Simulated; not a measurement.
# Charge state −1 of N_i (void) in C (Fd-3m)

Aim: the structure, spin and electronic states of N_i (void) in C (Fd-3m) with charge −1. The model is a cell of 128 host atoms with 1 N put in.

Method: plane-wave PAW DFT, PBEsol; relaxation and single points of a defect supercell at fixed charge in a uniform background.

### Step 1. Set-up

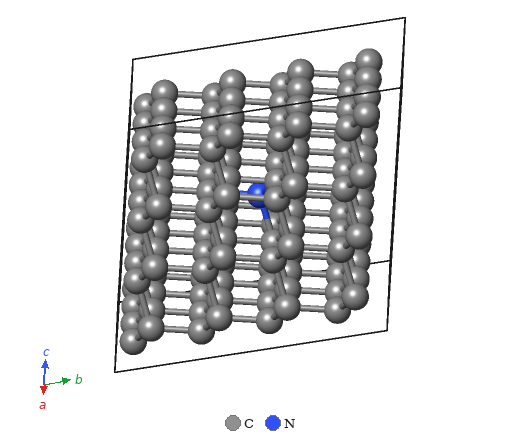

The starting structure, seen slightly off an axis (carbon grey, nitrogen blue).

The cell holds 129 atoms: 128 C and 1 N. Cell: a = 10.052 Å, b = 10.052 Å, c = 10.052 Å, α = 60.0°, β = 60.0°, γ = 60.0°. It derives from C (space group Fd-3m). Nearest the centre at fractional (0.188, 0.688, 0.688): N129 at 0.00 Å, C61 at 1.54 Å, C55 at 1.54 Å, C31 at 1.54 Å, C63 at 1.54 Å, C54 at 1.78 Å, C56 at 1.78 Å, C62 at 1.78 Å. The cell carries charge −1.

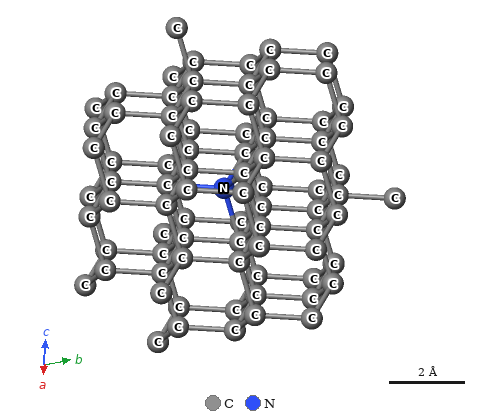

The atoms within 5 Å of the centre.

Known beforehand: the electronic dielectric constant, 5.87, and the static one, 5.87, from a response run on this crystal (DFPT, PBEsol) at that run's own cell.

The cell's shortest repeat is 10.1 Å.

Spin is on, and the cell's moment is fixed at 2 μB.

### Step 2. Relaxation, PBEsol

Each atom starts 0.05 Å or so off its site in a random direction: a symmetric start keeps its symmetry, and would miss off-centre moves and Jahn–Teller distortions. Forces are taken at one point at (¼, ¼, ¼). The cell holds 1 electron more than the neutral one, with a uniform background that keeps it neutral on the whole. The moment is locked at 2 μB to get this spin state; other moments, where tried, are runs of their own.

File qm1_M2.relax/input.yaml:

```yaml
crystal:
  lattice:
    - [0.0, 1.77688093, 1.77688093]
    - [1.77688093, 0.0, 1.77688093]
    - [1.77688093, 1.77688093, 0.0]
  atoms:
    - { symbol: C, position: [0.0, 0.0, 0.0] }
    - { symbol: C, position: [0.25, 0.25, 0.25] }
  supercell: [4, 4, 4]
  defects:
    - { interstitial: { symbol: "N", position: [0.1875, 0.6875, 0.6875] } }
total_charge: -1
basis:
  ecutwfc: 420
  xc_grid: 2
hamiltonian:
  xc: pbesol
  pseudopotentials: { kind: paw, paw: { folder: soft_1 }, xc_functional: pbe }
kpoints:
  mp_grid: { grid: [1, 1, 1], shift: [0.25, 0.25, 0.25] }
magnetization:
  spin_polarized: true
  initial_magnetization: 2
  spin_locking: { lock_magnetization: hard }
scf:
  occupations: { method: fixed }
  max_iter: 100
output:
  forces: true
  charged_corrections: { epsilon: 5.87, static_epsilon: 5.87 }
relax:
  f_tol: 0.02
  max_steps: 80
  random_displacement: { amplitude: 0.05, seed: 8239 }
checkpoint:
  write: "../qm1_M2.relax.run"
  compress: false
  write_wavefunctions: true
  write_every: 100000
```

Started as:

```console
$ dft run input.yaml --threads 4 --pin off --max-ram 7536MiB --backend cpu --events-out ev --progress --plain --runs-dir out
```

Numbers of over 12 decimals in the logs are rounded to 6 here.

Output:

```text
[... repeated set-up lines and file paths are left out, and long positions are rounded to six places ...]
Engine: dft, aarch64-unknown-linux-gnu
Pseudopotentials: kind: paw
Pseudopotential: C, paw, valence charge 4, recommended cutoff 420 eV (normal), soft_1/C.paw
Pseudopotential: N, paw, valence charge 5, recommended cutoff 420 eV (normal), soft_1/N.paw
Functional definition: PBEsol
  exchange = pbesol_x
  correlation = pbesol_c
Crystal: 129 atoms, lattice volume = 718.100 Å³
Basis set: ecut = 420 eV, 14163 PW (Γ), exchange–correlation on 144×144×144 points (8 copies of the dense FFT grid, shifted against one another)
Bands: 389, of which v1, the nominal top of the filled ones, is band 259 counted from 1 (258 counted from 0)
Symmetry: 1 space group operations
k-points: 1
Non-local potential: C, projectors of the file, l = 0: 2, l = 1: 2, l = 2: 1
Non-local potential: N, projectors of the file, l = 0: 2, l = 1: 2, l = 2: 1
PAW form: soft (Blöchl's): semilocal exchange-correlation on the pseudo side does not see the compensation charge
PAW frozen core: C, regenerated for the run's functional, and the local potential with it (the file was generated under x = pbe(κ = 0.804, μ = 0.219515), c = pbe(β = 0.066725))
PAW frozen core: N, regenerated for the run's functional, and the local potential with it (the file was generated under x = pbe(κ = 0.804, μ = 0.219515), c = pbe(β = 0.066725))
PAW one-centre angular grid: C, 110 points (default); XC on 64 Gauss nodes
PAW one-centre angular grid: N, 110 points (default); XC on 64 Gauss nodes
Initial density: superposition of atomic densities (chi_scale 0.1, normalization cell, long waves kept (reshape's long-wave potential 0.20 eV rms))
Starting moments: Σ|m| = 2 μB on 129 of 129 sites
Initial wavefunctions: pseudopotential atomic-orbital guess
Functional: x = pbesol(κ = 0.804, μ = 0.123457), c = pbesol(β = 0.046)
SCF iter   1: F=—  HF=-31938.281941 eV  |F-HF|=—  |Δ(HF+E_count)|=         —  Δρ=7.10e-2 (↑7.10e-2 ↓7.09e-2)  dr2=9.93e1  dr2_m=5.79e-1  M=2.000 μB ∫|m|=2.001 μB  β_m=0.30  ethr=3.10e-3  ⟨swp⟩=4.0  Hψ=2638  notcnv=0  defer=240
preconditioner: auto → Resta (q_TF=auto, 2.584 Å⁻¹)  ε∞=4.3  [insulator: Δε(μ)=0.167 eV  Ē_g=17.254 eV  n_scr=180 (ndim 8)  ℏωp=31.5 eV  f_vac=0.000  ε∞_Penn≈4.3]
spin=Collinear: Resta preconditioning applied to the charge; magnetization (m = ρ↑ − ρ↓) channel mixes plain (no charge-response kernel on spin).
SCF iter   2: F=—  HF=-31920.461281 eV  |F-HF|=—  |Δ(HF+E_count)|=    1.78e1  Δρ=5.18e-2 (↑5.18e-2 ↓5.14e-2)  dr2=5.29e1  dr2_m=3.53e-1  M=2.000 μB ∫|m|=2.005 μB  β_m=0.65  ethr=3.10e-3  ⟨swp⟩=3.0  Hψ=1321  notcnv=0  defer=251
SCF iter   3: F=—  HF=-31900.164770 eV  |F-HF|=—  |Δ(HF+E_count)|=    2.03e1  Δρ=5.37e-3 (↑5.37e-3 ↓5.30e-3)  dr2=7.14e-1  dr2_m=5.06e-3  M=2.000 μB ∫|m|=2.096 μB  β_m=0.65  ethr=3.10e-3  ⟨swp⟩=3.0  Hψ=1068  notcnv=0  defer=255
SCF iter   4: F=—  HF=-31900.188840 eV  |F-HF|=—  |Δ(HF+E_count)|=   2.41e-2  Δρ=2.85e-3 (↑2.85e-3 ↓2.35e-3)  dr2=1.45e-1  dr2_m=2.43e-3  M=2.000 μB ∫|m|=2.083 μB  β_m=0.71  ethr=1.38e-4  ⟨swp⟩=3.0  Hψ=1334  notcnv=0  defer=256
SCF iter   5: F=—  HF=-31900.222143 eV  |F-HF|=—  |Δ(HF+E_count)|=   3.33e-2  Δρ=1.12e-3 (↑1.12e-3 ↓9.91e-4)  dr2=2.16e-2  dr2_m=4.25e-4  M=2.000 μB ∫|m|=2.088 μB  β_m=0.85  ethr=2.81e-5  ⟨swp⟩=3.0  Hψ=809  notcnv=0  defer=256
SCF iter   6: F=—  HF=-31900.230625 eV  |F-HF|=—  |Δ(HF+E_count)|=   8.48e-3  Δρ=3.00e-4 (↑3.00e-4 ↓2.71e-4)  dr2=1.71e-3  dr2_m=5.88e-5  M=2.000 μB ∫|m|=2.092 μB  β_m=0.77  ethr=4.17e-6  ⟨swp⟩=2.5  Hψ=969  notcnv=0  defer=256
SCF iter   7: F=—  HF=-31900.230339 eV  |F-HF|=—  |Δ(HF+E_count)|=   2.86e-4  Δρ=4.60e-5 (↑4.60e-5 ↓3.62e-5)  dr2=2.21e-5  dr2_m=3.80e-6  M=2.000 μB ∫|m|=2.093 μB  β_m=0.83  ethr=3.29e-7  ⟨swp⟩=2.0  Hψ=1298  notcnv=0  defer=256
SCF iter   8: F=—  HF=-31900.230354 eV  |F-HF|=—  |Δ(HF+E_count)|=   1.54e-5  Δρ=1.58e-5 (↑9.86e-6 ↓1.58e-5)  dr2=1.51e-6  dr2_m=6.43e-7  M=2.000 μB ∫|m|=2.094 μB  β_m=0.88  ethr=1.93e-9  ⟨swp⟩=4.0  Hψ=1827  notcnv=0
SCF iter   9: F=-31900.230355 eV  HF=-31900.230355 eV  |F-HF|=3.89e-8  |Δ(HF+E_count)|=   6.73e-7  Δρ=4.33e-6 (↑2.46e-6 ↓4.33e-6)  dr2=1.00e-7  dr2_m=5.18e-8  M=2.000 μB ∫|m|=2.094 μB  ethr=2.92e-10  ⟨swp⟩=3.0  Hψ=1397  notcnv=0
SCF 1 converged in 9 iterations: F = -31900.230355 eV  dr2 = 1.00e-7
  greatest PAW one-centre occupation: 0.906 electrons in one spin orbital (limit 2), on the N atom at site 128 (counted from 0), in its partial waves of l = 0
relax step   1: F+E_penalty+E_count = -31900.23035484 eV  Δ(F+E_penalty+E_count) = +0.000e0 eV  max|allowed force component| = 7.720e0 eV/Å  Δτ_max = 0.0000 Å  (9 SCF iters, dr2 threshold 1.00e-5 eV, accepted)
[... the SCF cycles and remarks between the steps are left out from here to the last step ...]
relax step   2: F+E_penalty+E_count = -31908.61529048 eV  Δ(F+E_penalty+E_count) = -8.385e0 eV  max|allowed force component| = 4.138e0 eV/Å  Δτ_max = 0.0880 Å  (7 SCF iters, dr2 threshold 1.00e-4 eV, accepted)
relax step   3: F+E_penalty+E_count = -31910.77838318 eV  Δ(F+E_penalty+E_count) = -2.163e0 eV  max|allowed force component| = 2.479e0 eV/Å  Δτ_max = 0.2000 Å  (7 SCF iters, dr2 threshold 1.00e-4 eV, accepted)
relax step   4: F+E_penalty+E_count = -31911.25221352 eV  Δ(F+E_penalty+E_count) = -4.738e-1 eV  max|allowed force component| = 1.223e0 eV/Å  Δτ_max = 0.1451 Å  (6 SCF iters, dr2 threshold 1.00e-4 eV, accepted)
relax step   5: F+E_penalty+E_count = -31911.62259170 eV  Δ(F+E_penalty+E_count) = -3.704e-1 eV  max|allowed force component| = 2.208e0 eV/Å  Δτ_max = 0.1591 Å  (7 SCF iters, dr2 threshold 1.00e-4 eV, accepted)
relax step   6: F+E_penalty+E_count = -31912.43574234 eV  Δ(F+E_penalty+E_count) = -8.132e-1 eV  max|allowed force component| = 3.159e0 eV/Å  Δτ_max = 0.1943 Å  (7 SCF iters, dr2 threshold 1.00e-4 eV, accepted)
relax step   7: F+E_penalty+E_count = -31913.47786125 eV  Δ(F+E_penalty+E_count) = -1.042e0 eV  max|allowed force component| = 2.861e0 eV/Å  Δτ_max = 0.1950 Å  (7 SCF iters, dr2 threshold 1.00e-4 eV, accepted)
relax step   8: F+E_penalty+E_count = -31914.77081848 eV  Δ(F+E_penalty+E_count) = -1.293e0 eV  max|allowed force component| = 4.005e0 eV/Å  Δτ_max = 0.1963 Å  (7 SCF iters, dr2 threshold 1.00e-4 eV, accepted)
relax step   9: F+E_penalty+E_count = -31916.20585768 eV  Δ(F+E_penalty+E_count) = -1.435e0 eV  max|allowed force component| = 7.508e0 eV/Å  Δτ_max = 0.1946 Å  (7 SCF iters, dr2 threshold 1.00e-4 eV, accepted)
relax step  10: F+E_penalty+E_count = -31917.74576380 eV  Δ(F+E_penalty+E_count) = -1.540e0 eV  max|allowed force component| = 6.296e0 eV/Å  Δτ_max = 0.1961 Å  (6 SCF iters, dr2 threshold 1.00e-4 eV, accepted)
relax step  11: F+E_penalty+E_count = -31918.30868978 eV  Δ(F+E_penalty+E_count) = -5.629e-1 eV  max|allowed force component| = 7.722e0 eV/Å  Δτ_max = 0.1990 Å  (6 SCF iters, dr2 threshold 1.00e-4 eV, accepted)
relax step  12: F+E_penalty+E_count = -31920.19023446 eV  Δ(F+E_penalty+E_count) = -1.882e0 eV  max|allowed force component| = 1.623e0 eV/Å  Δτ_max = 0.2000 Å  (6 SCF iters, dr2 threshold 1.00e-4 eV, accepted)
relax step  13: F+E_penalty+E_count = -31920.28168748 eV  Δ(F+E_penalty+E_count) = -9.145e-2 eV  max|allowed force component| = 1.401e0 eV/Å  Δτ_max = 0.1297 Å  (5 SCF iters, dr2 threshold 1.00e-4 eV, accepted)
relax step  14: F+E_penalty+E_count = -31920.32225892 eV  Δ(F+E_penalty+E_count) = -4.057e-2 eV  max|allowed force component| = 9.019e-1 eV/Å  Δτ_max = 0.0750 Å  (5 SCF iters, dr2 threshold 1.00e-4 eV, accepted)
relax step  15: F+E_penalty+E_count = -31920.39655843 eV  Δ(F+E_penalty+E_count) = -7.430e-2 eV  max|allowed force component| = 9.143e-2 eV/Å  Δτ_max = 0.0275 Å  (5 SCF iters, dr2 threshold 1.00e-4 eV, accepted)
relax step  16: F+E_penalty+E_count = -31920.39831690 eV  Δ(F+E_penalty+E_count) = -1.758e-3 eV  max|allowed force component| = 1.031e-1 eV/Å  Δτ_max = 0.0036 Å  (5 SCF iters, dr2 threshold 5.22e-7 eV, accepted)
relax step  17: F+E_penalty+E_count = -31920.39856700 eV  Δ(F+E_penalty+E_count) = -2.501e-4 eV  max|allowed force component| = 3.782e-2 eV/Å  Δτ_max = 0.0020 Å  (4 SCF iters, dr2 threshold 6.64e-7 eV, accepted)
SCF iter   1: F=—  HF=-31920.399296 eV  |F-HF|=—  |Δ(HF+E_count)|=         —  Δρ=5.60e-5 (↑5.60e-5 ↓4.40e-5)  dr2=2.88e-5  dr2_m=5.51e-6  M=2.000 μB ∫|m|=2.097 μB  β_m=0.30  ethr=4.68e-8  ⟨swp⟩=5.0  Hψ=1469  notcnv=0  defer=248
SCF iter   2: F=—  HF=-31920.398569 eV  |F-HF|=—  |Δ(HF+E_count)|=   7.27e-4  Δρ=3.96e-5 (↑3.96e-5 ↓3.07e-5)  dr2=1.31e-5  dr2_m=2.92e-6  M=2.000 μB ∫|m|=2.097 μB  β_m=0.63  ethr=5.56e-9  ⟨swp⟩=2.0  Hψ=797  notcnv=0  defer=246
SCF iter   3: F=—  HF=-31920.398569 eV  |F-HF|=—  |Δ(HF+E_count)|=   1.80e-7  Δρ=3.75e-6 (↑3.75e-6 ↓3.66e-6)  dr2=1.03e-7  dr2_m=3.83e-8  M=2.000 μB ∫|m|=2.097 μB  β_m=0.67  ethr=2.53e-9  ⟨swp⟩=3.0  Hψ=1053  notcnv=0  defer=246
iter 4 did not close the SCF: its close was put off for a magnetic moment that had not settled (scf_convergence_deferred on its scf_iter line)
SCF iter   4: F=-31920.398569 eV  HF=-31920.398569 eV  |F-HF|=4.94e-9  |Δ(HF+E_count)|=   4.24e-8  Δρ=1.33e-6 (↑1.19e-6 ↓1.33e-6)  dr2=1.09e-8  dr2_m=4.89e-9  M=2.000 μB ∫|m|=2.097 μB  β_m=0.79  ethr=1.93e-11  ⟨swp⟩=4.0  Hψ=1918  notcnv=0
SCF iter   5: F=-31920.398569 eV  HF=-31920.398569 eV  |F-HF|=1.46e-10  |Δ(HF+E_count)|=   7.81e-9  Δρ=2.32e-7 (↑2.05e-7 ↓2.32e-7)  dr2=6.21e-10  dr2_m=1.40e-10  M=2.000 μB ∫|m|=2.097 μB  ethr=2.10e-12  ⟨swp⟩=1.0  Hψ=1839  notcnv=0
SCF 18 converged in 5 iterations: F = -31920.398569 eV  dr2 = 6.21e-10
relax step  18: F+E_penalty+E_count = -31920.39856882 eV  Δ(F+E_penalty+E_count) = -1.822e-6 eV  max|allowed force component| = 1.537e-2 eV/Å  Δτ_max = 0.0012 Å  (5 SCF iters, accepted)
NSCF: frozen V_eff on 1 k-points
the band table was solved once a step of the walk had ended and its energy, with any forces and stress, was formed, with the checks that follow a solve (3635 applications of the Hamiltonian). They found nothing against the state; [...]
SCF converged after 5 iterations
Magnetization: 2.0000 μB (260.0000 up, 258.0000 down)
Absolute magnetization: 2.0992 μB (∫|ρ↑−ρ↓|, with the PAW one-centre terms)
Spin contamination: 0.0026 ħ² per cell (⟨S²⟩ above its minimum at these occupations)
Per-site moments (μB) at R_I (Å): [(0.0026493, 0.632892), (0.00169076, 0.634083), (0.00118518, 0.634380), [... 126 left out ...]
Free energy (F): -31920.398569 eV
Harris-Foulkes:  -31920.398569 eV  (|F-HF|=1.46e-10)
Internal energy: -31920.398569 eV  (E = F + TS)
E sigma→0 (E₀):  -31920.398569 eV
Fermi energy:    17.010262 (↑ 17.942482, ↓ 14.139605) eV
--- Per-component energies (eV) ---
  E_band       = 2363.748971
  E_kinetic    = 11741.338274
  E_local      = -7200.564756  (includes V_loc(G=0)·N_el)
  E_nonlocal   = 2988.059283
  E_hartree    = 1748.779486
  E_xc         = -6157.973889
  E_vxc        = -7632.718312  (∫ρ·V_xc dr)
  E_paw        = -12429.715828  (= ΣΔE_a)
  E_vpaw       = -1029.928263  (= ΣTr[D̂ρ^β])
  E_aug_tail   = 0.003579  (compensation charges beyond the density's cutoff)
  E_ewald      = -22613.053679
  E_core_change = 2.728961  (= ΣΔE_core)
  E_smearing   = -0.000000  (= −TS)
  E_closure    = 0.000000  (closes the sum)
  E_deformation_potential = -21.960892  (in the stress; not in F)
  Σ components = -31920.398569   (vs F -31920.398569, Δ=0.00e0)
--- Forces (eV/Å), atoms counted from 1 ---
  atom   1  C      0.00117443     0.00177880     0.00064757
  atom   2  C     -0.00206113    -0.00071421    -0.00106112
  [... 27 atoms left out ...]
  atom  30  C      0.00003318     0.00114359    -0.00224595
  atom  31  C      0.00003719    -0.00283192     0.00005139
  atom  32  C     -0.00088110     0.00014224     0.00015785
  [... 21 atoms left out ...]
  atom  54  C     -0.00044603     0.00216776    -0.00000131
  atom  55  C     -0.00605520    -0.00390983    -0.00578385
  atom  56  C     -0.00600366     0.00015534    -0.00468106
  [... 4 atoms left out ...]
  atom  61  C     -0.00140643    -0.00177694     0.00214469
  atom  62  C      0.00044198     0.00117502    -0.00208636
  atom  63  C     -0.00576219     0.00254830    -0.00576446
  [... 65 atoms left out ...]
  atom 129  N      0.01277754    -0.00276411     0.01537055
  max |Σ_I F_I| component: 1.50e-5 eV/Å
--- Charged-cell corrections in eV (Makov–Payne, q = -1.000 e, ε = 5.870) ---
  F (periodic)     = -31920.398569  (uncorrected; the corrections below are reported, never added to it)
  E_corr1          = +0.395605  (monopole, q²α_M/2εL)
  F Makov-Payne    = -31920.002964  (F + E_corr1; no measured alignment; for a localised charge, not one spread in a band: unchecked)
  no potential alignment in this run, which stands beside a crystal: run the host's input off dft write-host-input, and read the two finished runs by dft place-levels (neither reads a slab, a wire or a sheet, whose cell leaves a vacuum)
--- Band table (eV) ---
  k-point 0 ↑: bands = ["-8.5242", "-7.6993", "-7.0538", "-6.6265", [... 381 left out ...] "24.5562", "24.5836", "24.6148", "24.6261"]
  k-point 0 ↓: bands = ["-8.3831", "-7.6350", "-7.0247", "-6.5893", [... 381 left out ...] "24.5876", "24.5984", "24.6456", "24.6463"]
--- Relaxed structure (18 steps of the walk, 18 accepted, 0 SCFs on fresh bases) ---
  F+E_penalty+E_count = -31920.39856882 eV   max|allowed force component| = 1.537e-2 eV/Å
  atoms:
    - { symbol: C, position: [-1.5139111430867712e-6, 0.000242, -0.001273] }
    - { symbol: C, position: [0.062119, 0.063660, 0.060847] }
    [... 27 atoms left out ...]
    - { symbol: C, position: [0.059150, 0.815925, 0.559250] }
    - { symbol: C, position: [-0.007251, 0.755229, 0.746817] }
    - { symbol: C, position: [0.052184, 0.823899, 0.808107] }
    [... 21 atoms left out ...]
    - { symbol: C, position: [0.308010, 0.566003, 0.552457] }
    - { symbol: C, position: [0.233041, 0.511740, 0.733146] }
    - { symbol: C, position: [0.354168, 0.521030, 0.854288] }
    [... 4 atoms left out ...]
    - { symbol: C, position: [0.246708, 0.755229, 0.492856] }
    - { symbol: C, position: [0.308006, 0.823896, 0.552286] }
    - { symbol: C, position: [0.232711, 0.772624, 0.732815] }
    [... 65 atoms left out ...]
    - { symbol: N, position: [0.264849, 0.610622, 0.765007] }
```

The job ended after 10 min (4 threads of Arm Neoverse V1, shared host; peak memory 3.3 GiB).

Relaxation path:

```csv
step,energy less that of the first step (eV),largest force component (eV/Å)
1,0.0000,7.7199
2,-8.3849,4.1378
3,-10.5480,2.4790
4,-11.0219,1.2233
5,-11.3922,2.2080
6,-12.2054,3.1594
7,-13.2475,2.8611
8,-14.5405,4.0053
9,-15.9755,7.5081
10,-17.5154,6.2956
11,-18.0783,7.7223
12,-19.9599,1.6232
13,-20.0513,1.4008
14,-20.0919,0.9019
15,-20.1662,0.0914
16,-20.1680,0.1031
17,-20.1682,0.0378
18,-20.1682,0.0154
```

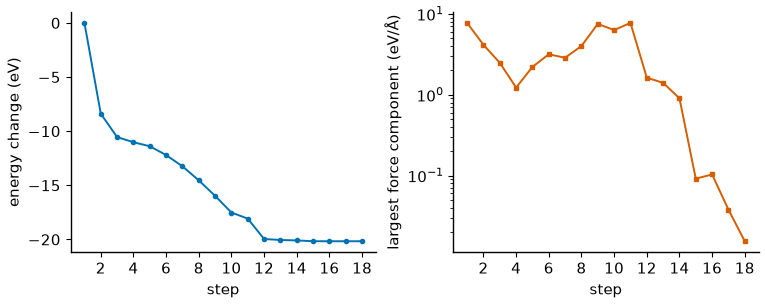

Energy and largest force along the relaxation.

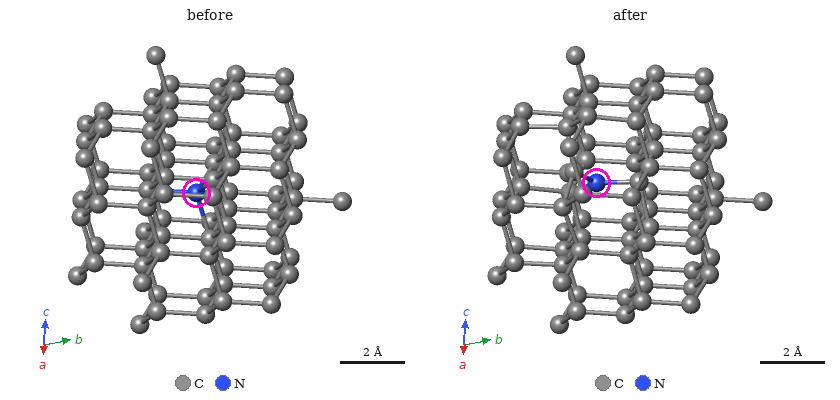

Before and after: the atoms that start within 5 Å of the centre. N129, which moves most, is ringed if it is among them.

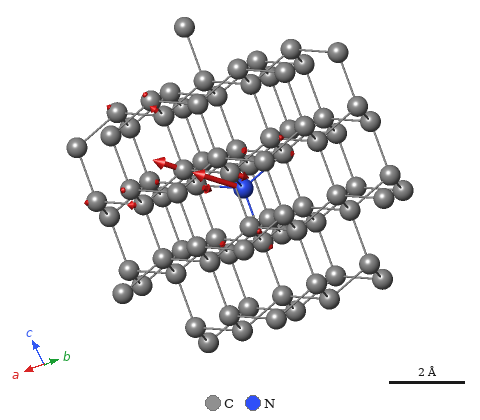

Displacements in the relaxation from the typed sites near the centre, exaggerated; the longest in the cell stands for 1.10 Å.

The atoms that moved most (Å, from the sites as typed, ahead of the random displacement):

```csv
atom,dx,dy,dz,length
N129,0.004,1.099,0.003,1.099
C56,0.002,0.592,0.001,0.592
C63,0.038,-0.246,0.038,0.252
C55,-0.037,-0.242,-0.037,0.247
C49,0.043,0.200,-0.048,0.210
C87,-0.048,0.200,0.043,0.210
C62,0.008,-0.106,0.049,0.117
C32,0.049,-0.106,0.008,0.117
```

The largest force component ends at 0.0154 eV/Å, within the tolerance of 0.02 eV/Å. The energy fell by 20.17 eV, counted from the randomly displaced start.

Neighbours of N129 at the end:

```csv
atom,distance (Å)
C56,1.269
C63,1.383
C55,1.390
C32,2.185
C62,2.185
C24,2.188
C54,2.189
C49,2.205
C87,2.205
```

Among the bonds that opened: C56–C63 1.54 to 2.17 Å; C56–C55 1.54 to 2.16 Å.

Among the atoms that came to bonding distance: C56–N129 1.27 Å (from 1.78).

[end of part 1 of 2]

[Logs are printed without paths, hosts, clocks, repeated set-up lines and the standing remarks that a program may print on its own settings, such as how far it seeks lower states.]

[Hosts, paths, dates, database ids (printed as entryN), source tags and the programs' standing remarks are cut or masked in the printed files.]

[A defect's name tells the site on which it was built; relaxed atoms can leave that site.]

[For some hosts the program warned that the k-mesh of the response run may be too coarse for force constants and the static dielectric constant; such warnings are not shown here.]
